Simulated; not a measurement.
## TiAl (Pm-3m): a soft mode frozen in

Aim: this structure of TiAl (Pm-3m) is to be tested for unstable modes, and one is followed downhill.

Calculated with an electronic-structure code; DFT LDA, scalar-relativistic, plane waves, PAW.

The database entry behind the starting cell lists a temperature of 1381 K, so it need not match the best structure at ambient conditions.

### Step 1. The structure

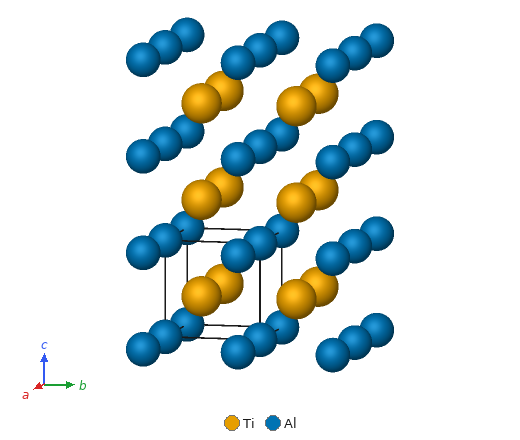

Start, viewed slightly off an axis; titanium orange, aluminium blue. 2×2×3 cells are drawn. Some periodic images of atoms are drawn too.

### Step 2. Phonons on a q mesh

The cell comes from relaxations at this level that are not shown. Stability and thermal properties need the whole zone. Linear response on a 4×4×4 q mesh gives force constants as far as a supercell of that size would.

input.yaml reads:

```yaml
crystal:
  lattice:
    - [3.1242198621, 0.0, 0.0]
    - [0.0, 3.1242198621, 0.0]
    - [0.0, 0.0, 3.1242198621]
  atoms:
    - { symbol: Ti, position: [0.5, 0.5, 0.5] }
    - { symbol: Al, position: [0.0, 0.0, 0.0] }
kpoints:
  mp_grid: { grid: [16, 16, 16] }
hamiltonian:
  xc: lda
scf:
  occupations: { method: methfessel_paxton, width: 0.2 }
output:
  eigenvalues: true
phonons:
  method: dfpt
  qmesh: [4, 4, 4]
  temperatures: { t_max: 1000, t_step: 50 }
  qpath:
    path:
      - [[0.0, 0.0, 0.0], [0.0, 0.5, 0.0], [0.5, 0.5, 0.0], [0.0, 0.0, 0.0], [0.5, 0.5, 0.5], [0.0, 0.5, 0.0]]
      - [[0.5, 0.5, 0.5], [0.5, 0.5, 0.0]]
    npoints: 10
```

Run with:

```
dft run input.yaml --threads 4 --pin off --max-ram 7168MiB --backend cpu --events-out ev --progress --plain --runs-dir out
```

Numbers of over 12 decimals in the logs are rounded to 6 here.

The log of the run:

```text
Engine: dft, aarch64-unknown-linux-gnu
Pseudopotentials: kind: paw
Pseudopotential: Ti, paw, valence charge 12, recommended cutoff 420 eV (normal), Ti.paw
Pseudopotential: Al, paw, valence charge 3, recommended cutoff 420 eV (normal), Al.paw
Functional definition: SPW92
  exchange = slater_x
  correlation = pw_c
Crystal: 2 atoms, lattice volume = 30.495 Å³
Basis set: ecut = 420 eV, 619 PW (Γ), exchange–correlation on 48×48×48 points (8 copies of the dense FFT grid, shifted against one another)
Bands: 12, of which v1, the nominal top of the filled ones, is band 8 counted from 1 (7 counted from 0)
Symmetry: 48 space group operations
k-points: 165 of 4096
Non-local potential: Ti, projectors of the file, l = 0: 3, l = 1: 2, l = 2: 3, l = 3: 1
Non-local potential: Al, projectors of the file, l = 0: 2, l = 1: 2, l = 2: 1
PAW form: soft (Blöchl's): semilocal exchange-correlation on the pseudo side does not see the compensation charge
PAW frozen core: Ti, regenerated for the run's functional, and the local potential with it (the file was generated under x = pbe(κ = 0.804, μ = 0.219515), c = pbe(β = 0.066725))
PAW frozen core: Al, regenerated for the run's functional, and the local potential with it (the file was generated under x = pbe(κ = 0.804, μ = 0.219515), c = pbe(β = 0.066725))
PAW one-centre angular grid: Ti, 590 points (default); XC on 64 Gauss nodes
PAW one-centre angular grid: Al, 110 points (default); XC on 64 Gauss nodes
Initial density: superposition of atomic densities (neutral atoms: chi_scale 0, normalization atom), corrected by the library's trained network
Initial wavefunctions: pseudopotential atomic-orbital guess
Functional: x = slater, c = lda
SCF iter   1: F=—  HF=-2963.745154 eV  |F-HF|=—  |Δ(HF+E_count)|=         —  Δρ=8.54e-3  dr2=3.36e-2  ethr=1.77e-3  ⟨swp⟩=5.0  Hψ=10186  notcnv=0
preconditioner: auto → none  [metal: Δε(μ)=0.009 eV  Ē_g=5.461 eV  σ=0.200 eV  W_gap=0.04  n_scr=6 (ndim 8)  ℏωp=17.8 eV  f_vac=0.000  D(μ)=2.51/eV (n_scr^D=26)  sad-step TF]
SCF iter   2: F=—  HF=-2963.741270 eV  |F-HF|=—  |Δ(HF+E_count)|=   3.88e-3  S|Δr|=    0.00e0  Δρ=5.92e-3  dr2=1.77e-2  ethr=2.24e-4  ⟨swp⟩=1.0  Hψ=3300  notcnv=0
SCF iter   3: F=—  HF=-2963.737111 eV  |F-HF|=—  |Δ(HF+E_count)|=   4.16e-3  S|Δr|=    0.00e0  Δρ=5.34e-4  dr2=2.65e-5  ethr=1.18e-4  ⟨swp⟩=2.0  Hψ=2302  notcnv=0
SCF iter   4: F=—  HF=-2963.737129 eV  |F-HF|=—  |Δ(HF+E_count)|=   1.74e-5  S|Δr|=    0.00e0  Δρ=5.48e-5  dr2=7.93e-7  ethr=1.77e-7  ⟨swp⟩=2.4  Hψ=2932  notcnv=0
SCF iter   5: F=—  HF=-2963.737127 eV  |F-HF|=—  |Δ(HF+E_count)|=   1.85e-6  S|Δr|=    0.00e0  Δρ=1.33e-5  dr2=4.66e-8  ethr=5.28e-9  ⟨swp⟩=2.5  Hψ=3227  notcnv=0
SCF iter   6: F=—  HF=-2963.737127 eV  |F-HF|=—  |Δ(HF+E_count)|=   1.54e-8  S|Δr|=    0.00e0  Δρ=1.06e-6  dr2=6.30e-10  ethr=3.11e-10  ⟨swp⟩=2.3  Hψ=3157  notcnv=0
SCF iter   7: F=—  HF=-2963.737127 eV  |F-HF|=—  |Δ(HF+E_count)|=  2.01e-10  S|Δr|=    0.00e0  Δρ=1.51e-7  dr2=1.04e-11  ethr=4.20e-12  ⟨swp⟩=2.1  Hψ=2509  notcnv=0
SCF iter   8: F=-2963.737127 eV  HF=-2963.737127 eV  |F-HF|=1.82e-12  |Δ(HF+E_count)|=  1.82e-12  S|Δr|=    0.00e0  Δρ=1.26e-8  dr2=7.71e-14  ethr=1.00e-12  ⟨swp⟩=4.6  Hψ=6135  notcnv=0
the search or the solves at the SCF's close seem to have found levels that the self-consistency loop had missed (the run counts 1). By its estimate they hold under 1e-12 electrons; where the run keeps them, the occupations were computed again with them
SCF 1 converged in 8 iterations: F = -2963.737127 eV  dr2 = 7.71e-14
  greatest PAW one-centre occupation: 0.999 electrons in one spin orbital (limit 2), on the Ti atom at site 0 (counted from 0), in its partial waves of l = 0
phonons: the bands overlap, so this run is a metal and interpolates without the dipole-dipole term. If the crystal is really an insulator or semiconductor, its LO-TO splitting is missing
NSCF: frozen V_eff on 165 k-points
NSCF: frozen V_eff on 405 k-points
DFPT response loops at q = (0, 0, 0) (fractional): preconditioner auto → Kerker (q_TF=auto, 2.424 Å⁻¹) (partly filled bands, converged f_vac=0.000); β = 1.00, the filter's whole step (`scf.mixing.beta` (0.50) is not read by the response loops under this deck's `scf.mixing.preconditioner`; to damp them name `kerker` or `kerker_dos`, under which they read `scf.mixing.beta`, and type it under 1.00, their step now; both keys bind the ground state too); Broyden in place of MSR1
NSCF: frozen V_eff on 2592 k-points
DFPT response loops at q = (0, 0, 0.25) (fractional): mixed as the last ones told, above
NSCF: frozen V_eff on 1458 k-points
DFPT response loops at q = (0, 0, -0.5) (fractional): mixed as the last ones told, above
NSCF: frozen V_eff on 4608 k-points
DFPT response loops at q = (0, 0.25, 0.25) (fractional): mixed as the last ones told, above
NSCF: frozen V_eff on 2592 k-points
DFPT response loops at q = (0, 0.25, -0.5) (fractional): mixed as the last ones told, above
NSCF: frozen V_eff on 1458 k-points
DFPT response loops at q = (0, -0.5, -0.5) (fractional): mixed as the last ones told, above
NSCF: frozen V_eff on 4352 k-points
DFPT response loops at q = (0.25, 0.25, 0.25) (fractional): mixed as the last ones told, above
NSCF: frozen V_eff on 4608 k-points
DFPT response loops at q = (0.25, 0.25, -0.5) (fractional): mixed as the last ones told, above
NSCF: frozen V_eff on 2592 k-points
DFPT response loops at q = (0.25, -0.5, -0.5) (fractional): mixed as the last ones told, above
NSCF: frozen V_eff on 810 k-points
DFPT response loops at q = (-0.5, -0.5, -0.5) (fractional): mixed as the last ones told, above
SCF converged after 8 iterations
Stability not checked: this state was not tested for a lower state beside it, because cold or Methfessel-Paxton smearing, or corrected tetrahedra, fill the levels in a way that the test cannot read (fill_not_monotonic; see scf.lower_state_search)
Free energy (F): -2963.737127 eV
Harris-Foulkes:  -2963.737127 eV  (|F-HF|=1.82e-12)
Internal energy: -2963.734004 eV  (E = F + TS)
E sigma→0 (E₀):  -2963.736346 eV
Entropy (-TS):   -0.003122 eV (-1.561 meV/atom)
Fermi energy:    11.874417 eV
--- Per-component energies (eV) ---
  E_band       = -152.902420
  E_kinetic    = 298.568270
  E_local      = -999.562513  (includes V_loc(G=0)·N_el)
  E_nonlocal   = 24.134954
  E_hartree    = 426.655434
  E_xc         = -137.244378
  E_vxc        = -152.529179  (∫ρ·V_xc dr)
  E_paw        = -1443.199509  (= ΣΔE_a)
  E_vpaw       = -176.824910  (= ΣTr[D̂ρ^β])
  E_aug_tail   = 0.000099  (compensation charges beyond the density's cutoff)
  E_ewald      = -1133.468028
  E_core_change = 0.381667  (= ΣΔE_core)
  E_smearing   = -0.003122  (= −TS)
  E_closure    = 0.000000  (closes the sum)
  Σ components = -2963.737127   (vs F -2963.737127, Δ=0.00e0)
--- Band table (eV; the first three rows and the last of 165) ---
  k-point 0: bands = [... 4 lower, 2.4397, 10.3302, 10.3302, 13.7448, 13.7448, 13.7448, 16.5422, 16.5422]
  k-point 1: bands = [... 4 lower, 2.5050, 10.3038, 10.3600, 13.6278, 13.6278, 13.7531, 16.2658, 16.7047]
  k-point 2: bands = [... 4 lower, 2.6995, 10.1963, 10.4468, 13.3439, 13.3439, 13.7768, 15.6783, 17.1271]
  k-point 164: bands = [... 4 lower, 8.6310, 8.6310, 8.6310, 12.7342, 14.8850, 14.8850, 15.0034, 15.0034]
--- Phonons (Γ-DFPT): 2 representative perturbations + reference (Σ response iterations 6) ---
  ASR residual: 4.707e-6 → 0.000e0 eV/Å²; symmetrization residual: 4.220e-7 eV/Å²
  ASR residual per site (eV/Å²): 4.71e-6 3.95e-7
  Γ frequencies (cm⁻¹): 0.00 0.00 0.00 327.68 327.68 327.68
--- Phonons (arbitrary-q DFPT): 10 irreducible q on the 4×4×4 mesh ---
  q = [0.0000, 0.0000, 0.0000] (star 1, of the zone-centre solve; hermiticity 1.24e-7, symmetrization 2.69e-13): -0.00 -0.00 0.00 327.68 327.68 327.68
  q = [0.0000, 0.0000, 0.2500] (star 6, 4 solved perturbations in 4032 linear systems a pass and spin channel, the states on 1296 of 4096 k-point pairs; hermiticity 1.93e-7, symmetrization 6.32e-13): 113.09 113.09 129.64 310.20 310.20 310.26
  q = [0.0000, 0.0000, -0.5000] (star 3, 4 solved perturbations in 2268 linear systems a pass and spin channel, the states on 729 of 4096 k-point pairs; hermiticity 3.77e-14, symmetrization 5.90e-13): 209.06 209.06 216.61 265.46 268.49 268.49
  q = [0.0000, 0.2500, 0.2500] (star 12, 4 solved perturbations in 7056 linear systems a pass and spin channel, the states on 2304 of 4096 k-point pairs; hermiticity 3.97e-7, symmetrization 1.43e-14): -77.91 151.05 217.13 272.79 302.25 347.34
  q = [0.0000, 0.2500, -0.5000] (star 12, 6 solved perturbations on 1296 of 4096 k-point pairs; hermiticity 2.17e-7, symmetrization 8.16e-15): 69.52 108.54 211.79 276.46 329.04 331.79
  q = [0.0000, -0.5000, -0.5000] (star 3, 4 solved perturbations in 2268 linear systems a pass and spin channel, the states on 729 of 4096 k-point pairs; hermiticity 4.61e-7, symmetrization 3.90e-14): -126.94 -126.94 215.58 288.64 350.10 350.10
  q = [0.2500, 0.2500, 0.2500] (star 8, 2 solved perturbations on 2176 of 4096 k-point pairs; hermiticity 1.29e-7, symmetrization 6.13e-13): 105.27 105.27 187.67 305.12 321.27 321.27
  q = [0.2500, 0.2500, -0.5000] (star 12, 4 solved perturbations in 7056 linear systems a pass and spin channel, the states on 2304 of 4096 k-point pairs; hermiticity 2.92e-7, symmetrization 6.75e-13): 109.63 112.85 215.14 268.06 327.05 336.02
  q = [0.2500, -0.5000, -0.5000] (star 6, 4 solved perturbations in 4032 linear systems a pass and spin channel, the states on 1296 of 4096 k-point pairs; hermiticity 1.57e-8, symmetrization 2.55e-13): 61.78 61.78 225.08 266.35 320.99 320.99
  q = [-0.5000, -0.5000, -0.5000] (star 1, 2 solved perturbations on 405 of 4096 k-point pairs; hermiticity 1.12e-13, symmetrization 2.94e-12): 195.44 195.44 195.44 244.64 244.64 244.64
  sum rule: each row above includes the acoustic sum rule's correction from the zone centre's row sums; it moved no ω² by more than (0.16 cm⁻¹)²
  mesh force constants: q→R imaginary residual 4.30e-18; ASR residual 4.707e-6 → 0.000e0 eV/Å²; symmetrization residual 3.553e-15 eV/Å²
  interpolated dispersion: 62 rows × 6 modes
  density of states and harmonic sums: on the 20×20×20 q-mesh, interpolated from the force constants of a 4×4×4 supercell (no non-analytic term)
  largest difference from the sums on the solved wave vectors: F 1.14e-2 eV, S 2.19e-5 and C_V 1.05e-5 eV/K
  zero-point energy: 0.080692 eV/cell   skipped modes (ω ≤ 0): 135, of them read as no rigid motion or as one in doubt: 132 (4.498e-1 modes/cell left out, lowest -126.94 cm⁻¹)   left out of the sums: 7.50e-2 of the cell's modes: C_V's classical limit lies that fraction below 3 k_B per atom; for a crystal, a wire or a layer, F and S can be off by more, and a phonons.interpolated_qmesh denser along its periods is the remedy for the sampling
```

It took 4.7 min on 4 threads of Arm Neoverse V2, shared host; peak memory 2.2 GiB; 18 min of CPU time.

This step gave:

| Quantity | Value |
| --- | --- |
| volume per atom | 15.25 Å³ |
| gap on the k-mesh | 0 eV |
| sum-rule residual before enforcement | 4.71e-6 eV/Å² |
| lowest frequency on the path | -126.9 cm⁻¹ |
| point group | m-3m |
| highest frequency on the path or at a solved wavevector | 352.6 cm⁻¹ |
| highest optical mode at the zone centre (no LO-TO term) | 327.7 cm⁻¹ |
| lowest optical zone-centre mode | 327.7 cm⁻¹ |
| lowest mode on the q mesh (acoustic modes at Γ apart) | -126.9 cm⁻¹ |

Frequencies (cm⁻¹) solved at each irreducible wavevector; negative means imaginary. Frequencies by wavevector, by row:

| q in reciprocal lattice units | star | mode 1 | mode 2 | mode 3 | mode 4 | mode 5 | mode 6 |
| --- | --- | --- | --- | --- | --- | --- | --- |
| 0 0 0 | 1 | 0 | 0 | 0 | 327.7 | 327.7 | 327.7 |
| 0 0 0.25 | 6 | 113.1 | 113.1 | 129.6 | 310.2 | 310.2 | 310.3 |
| 0 0 -0.5 | 3 | 209.1 | 209.1 | 216.6 | 265.5 | 268.5 | 268.5 |
| 0 0.25 0.25 | 12 | -77.9 | 151.1 | 217.1 | 272.8 | 302.2 | 347.3 |
| 0 0.25 -0.5 | 12 | 69.5 | 108.5 | 211.8 | 276.5 | 329 | 331.8 |
| 0 -0.5 -0.5 | 3 | -126.9 | -126.9 | 215.6 | 288.6 | 350.1 | 350.1 |
| 0.25 0.25 0.25 | 8 | 105.3 | 105.3 | 187.7 | 305.1 | 321.3 | 321.3 |
| 0.25 0.25 -0.5 | 12 | 109.6 | 112.8 | 215.1 | 268.1 | 327.1 | 336 |
| 0.25 -0.5 -0.5 | 6 | 61.8 | 61.8 | 225.1 | 266.4 | 321 | 321 |
| -0.5 -0.5 -0.5 | 1 | 195.4 | 195.4 | 195.4 | 244.6 | 244.6 | 244.6 |

Interpolated from a 4×4×4 q mesh. Phonon branches along the path, in cm⁻¹:

| point | branch 1 | branch 2 | branch 3 | branch 4 | branch 5 | branch 6 |
| --- | --- | --- | --- | --- | --- | --- |
| Γ | 0 | 0 | 0 | 328 | 328 | 328 |
| X | 209 | 209 | 217 | 266 | 268 | 268 |
| M | -127 | -127 | 216 | 289 | 350 | 350 |
| Γ | 0 | 0 | 0 | 328 | 328 | 328 |
| R | 195 | 195 | 195 | 245 | 245 | 245 |
| X | 209 | 209 | 217 | 266 | 268 | 268 |
| jump to R | 195 | 195 | 195 | 245 | 245 | 245 |
| M | -127 | -127 | 216 | 289 | 350 | 350 |

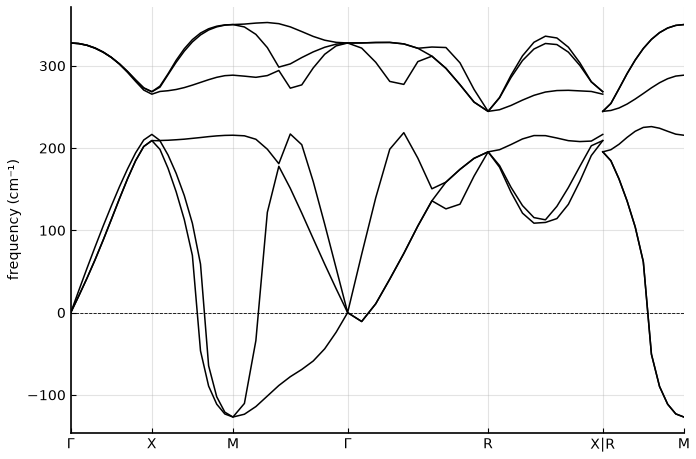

Phonon branches along the path.

Symmetry leaves 10 wavevectors to solve. The lowest mode among them, the acoustic zeros apart, lies at q = (0, -0.5, -0.5) and is imaginary, 126.9i cm⁻¹, so the energy falls along it.

### Step 3. The mode frozen in, largest atomic shift 0 Å

The mode followed lies at q = (0, -0.5, -0.5) with frequency 126.9i cm⁻¹ and is 2-fold degenerate, the softest among the wavevectors solved. At small amplitude the distorted cell has space group no. 65 by a symmetry search on the positions. The undistorted cell that holds it gives the zero of energy on the same k mesh.

System of this step: TiAl. Symmetry: Pm-3m, No. 221, cubic system. Conventional cell: a = 3.124 Å, b = 3.124 Å, c = 3.124 Å, α = 90.00°, β = 90.00°, γ = 90.00°. Nearest to Ti lie 8 Al at 2.71 Å. Nearest to Al lie 8 Ti at 2.71 Å. Farther neighbours are not listed.

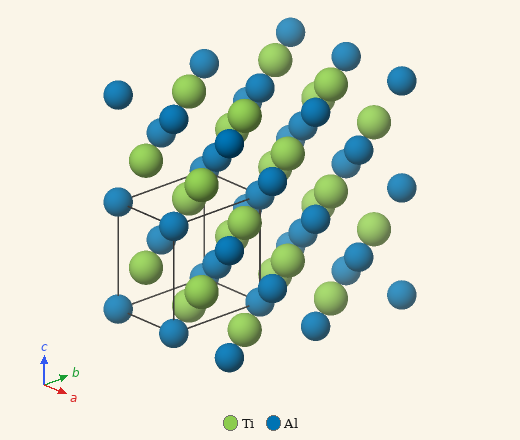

The cell of this step (titanium green, aluminium blue). 2×2×2 cells are drawn. Some periodic images of atoms are drawn too.

input.yaml reads:

```yaml
crystal:
  lattice:
    - [-3.1242198621, 0.0, 0.0]
    - [0.0, -3.1242198621, -3.1242198621]
    - [0.0, -3.1242198621, 3.1242198621]
  atoms:
    - { symbol: Ti, position: [0.5, 0.0, 0.5] }
    - { symbol: Ti, position: [0.5, 0.5, 0.0] }
    - { symbol: Al, position: [1.0, 1.0, 0.0] }
    - { symbol: Al, position: [1.0, 0.5, 0.5] }
kpoints:
  mp_grid: { grid: [14, 10, 10] }
hamiltonian:
  xc: lda
scf:
  occupations: { method: methfessel_paxton, width: 0.2 }
output:
  forces: true
  stress: true
  eigenvalues: true
```

The log of the run:

```text
[...]
Crystal: 4 atoms, lattice volume = 60.989 Å³
Basis set: ecut = 420 eV, 1195 PW (Γ)
Bands: 19, of which v1, the nominal top of the filled ones, is band 15 counted from 1 (14 counted from 0)
Symmetry: 32 space group operations
[...]
k-points: 168 of 1400
[...]
--- Band table (eV; the first three rows and the last of 168) ---
  k-point 0: bands = [... 11 lower, 9.8447, 10.3304, 10.3310, 10.3646, 12.5650, 12.5650, 13.7456, 13.7456]
  k-point 1: bands = [... 11 lower, 9.8562, 10.3178, 10.3501, 10.8231, 12.5613, 12.5919, 13.5898, 13.6374]
  k-point 2: bands = [... 11 lower, 9.8896, 10.2800, 10.3912, 11.3365, 12.5569, 12.6704, 13.1665, 13.3906]
  k-point 167: bands = [... 11 lower, 9.8443, 9.8452, 9.8452, 10.3656, 10.3656, 12.5649, 12.5649, 12.5655]
[key lines of the parts left out:]
SCF converged after 6 iterations
Free energy (F): -5927.476264 eV
Fermi energy:    11.876013 eV
P = ⅓ Tr σ = -0.0220 GPa (-0.220 kbar)
```

The job ended after 2.2 s (4 threads; peak memory 0.44 GiB).

This step gave:

```
pressure                         : -0.02203 GPa
energy from the undistorted cell : 0 meV/atom
```

The run ends at a pressure of -0.02 GPa.

### Step 4. The mode frozen in, largest atomic shift 0.14 Å

The atoms are moved along the unstable eigenvector, the largest shift by 0.14 Å, with the cell fixed.

input.yaml, the sections that differ from step 3:

```yaml
crystal:
  lattice:
    - [-3.1242198621, 0.0, 0.0]
    - [0.0, -3.1242198621, -3.1242198621]
    - [0.0, -3.1242198621, 3.1242198621]
  atoms:
    - { symbol: Ti, position: [0.5, -0.0224018375, 0.4775981625] }
    - { symbol: Ti, position: [0.5, 0.5224018375, 0.0224018375] }
    - { symbol: Al, position: [1.0, 1.0224055934, -0.0224055934] }
    - { symbol: Al, position: [1.0, 0.4775944066, 0.5224055934] }
# kpoints, hamiltonian, scf, output: as in step 3
```

The log of the run:

```text
[...]
Crystal: 4 atoms, lattice volume = 60.989 Å³
Basis set: ecut = 420 eV, 1195 PW (Γ)
Bands: 19, of which v1, the nominal top of the filled ones, is band 15 counted from 1 (14 counted from 0)
Symmetry: 8 space group operations
[...]
k-points: 248 of 1400
[...]
--- Band table (eV; the first three rows and the last of 248) ---
  k-point 0: bands = [... 11 lower, 9.8226, 10.3425, 10.3765, 10.5564, 12.5059, 12.6225, 13.7025, 13.8014]
  k-point 1: bands = [... 11 lower, 9.7449, 10.3545, 10.4683, 10.8638, 12.5141, 12.6324, 13.6257, 13.7250]
  k-point 2: bands = [... 11 lower, 9.7591, 10.3645, 10.4935, 11.3315, 12.5260, 12.6773, 13.2763, 13.4029]
  k-point 247: bands = [... 11 lower, 9.7156, 9.8372, 9.8870, 10.4421, 10.6767, 12.4626, 12.5962, 12.7095]
[key lines of the parts left out:]
SCF converged after 6 iterations
Free energy (F): -5927.522419 eV
Fermi energy:    11.773190 eV
P = ⅓ Tr σ = 0.3644 GPa (3.644 kbar)
```

Run time: 3.2 s. Hardware: 4 threads; peak memory 0.51 GiB; 12 s of CPU time.

Numbers from this step:

```yaml
pressure: 0.3644 GPa
energy_from_the_undistorted_cell: -11.28 meV/atom
```

The energy, extrapolated to zero smearing, is -11.28 meV/atom against the undistorted cell.

The run ends at a pressure of 0.36 GPa, with forces up to 0.11 eV/Å.

### Step 5. Energy along the mode, all amplitudes (two of the runs are shown above)

An imaginary frequency means negative curvature, so the energy should fall and then rise again as anharmonic terms take over.

Numbers from this step:

| Property | Result |
| --- | --- |
| depth at the lowest point sampled | 11.28 meV/atom |
| largest atomic shift at that point | 0.14 Å |

Table of energy from the parent by largest atomic shift:

| largest atomic shift (Å) | energy from the parent (meV/atom) |
| --- | --- |
| 0.000 | 0 |
| 0.040 | -1.60 |
| 0.080 | -5.47 |
| 0.140 | -11.3 |
| 0.220 | -7.77 |
| 0.320 | 37.7 |

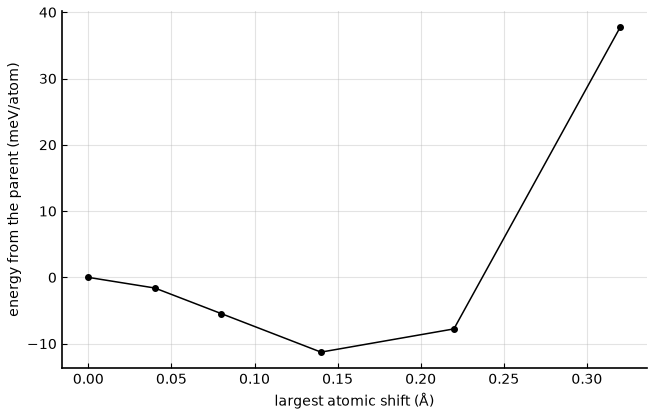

Energy from the parent, plotted against largest atomic shift.

Displacement at unit largest shift by atom:

| atom | x (Å) | y (Å) | z (Å) | size |
| --- | --- | --- | --- | --- |
| Ti1 | 0.00 | 1.00 | 0.00 | 1.00 |
| Ti2 | 0.00 | -1.00 | 0.00 | 1.00 |
| Al3 | 0.00 | 0.00 | -1.00 | 1.00 |
| Al4 | 0.00 | 0.00 | 1.00 | 1.00 |

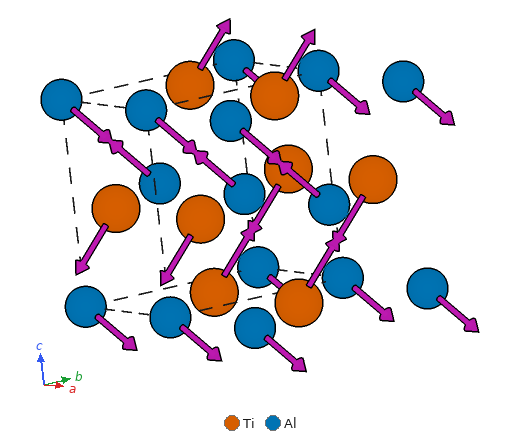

Displacement at unit largest shift as arrows, the longest 1 Å. 2×1×1 cells are drawn. Some periodic images of atoms are drawn too.

The lowest of the steps tried is at 0.14 Å, 11.3 meV/atom below the parent; the bottom of the well need not coincide with a step.

(Part 1 of 3 ends here.)

[Logs are printed without paths, hosts, clocks, repeated set-up lines and the standing remarks that a program may print on its own settings, such as how far it seeks lower states.]

[Hosts, paths, dates, database ids (printed as entryN), source tags and the programs' standing remarks are cut or masked in the printed files.]
